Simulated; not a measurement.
# Energies of collinear orders in KMnF₃

KMnF₃ (space group Pm3̄m, No. 221), a = 4.189 Å. Several collinear patterns were run to self-consistency, and a Heisenberg model was made from the exchange couplings of one of them. Level: PBE+U, with U = 4 eV on Mn d.

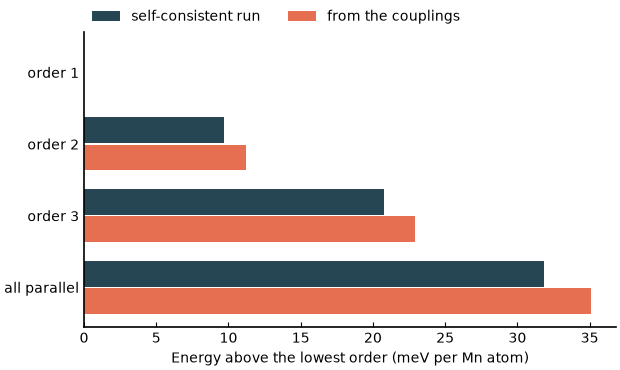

The table tells how many Mn neighbours at a given distance are antiparallel, for the strongest couplings that tell these orders apart (J in meV). Turning one neighbour from parallel to antiparallel adds 2J to the energy per atom.

```
       order  of 6 at 4.19 Å (J = −2.92)  of 12 at 5.92 Å (J = −0.03)  self-consistent (meV)  from couplings (meV)
     order 1                           6                            0                   0.00                  0.00
     order 2                           4                            8                   9.70                  11.2
     order 3                           2                            8                   20.7                  22.9
all parallel                           0                            0                   31.8                  35.1
```

Of the four collinear orders, order 1 is lowest, 9.70 meV under order 2. By the couplings that comes mainly from the neighbours at 4.19 Å, of which 6 point the other way in order 1 and 4 in order 2. The parallel order costs the most, 31.8 meV. Other patterns weren't tried. The couplings, taken from small rotations in the lowest state, give these energies only roughly: they are off by up to 3.23 meV. In experiment too, the crystal is an antiferromagnet.

Unless a measurement is named, the values are calculated.

Measured cost of the runs behind these results (PBE+U, spin-polarised, KMnF3, cutoff 420 eV), all on 4 threads of AMD EPYC 9R05 (Zen 5), shared host:

| run | atoms | k-mesh | wall time |
| --- | --- | --- | --- |
| SCF | 5 | 6×6×6 | 1.4 s |
| SCF | 10 | 6×3×6 | 1.9 s |
| SCF | 10 | 3×6×6 | 2.2 s |
| SCF | 10 | 6×6×3 | 1.6 s |
| SCF, exchange couplings and bands, from a saved state | 10 | 3×6×6 | 53 s |

Each time is that of one step. Some steps read the files of earlier runs, which need not all be listed here.
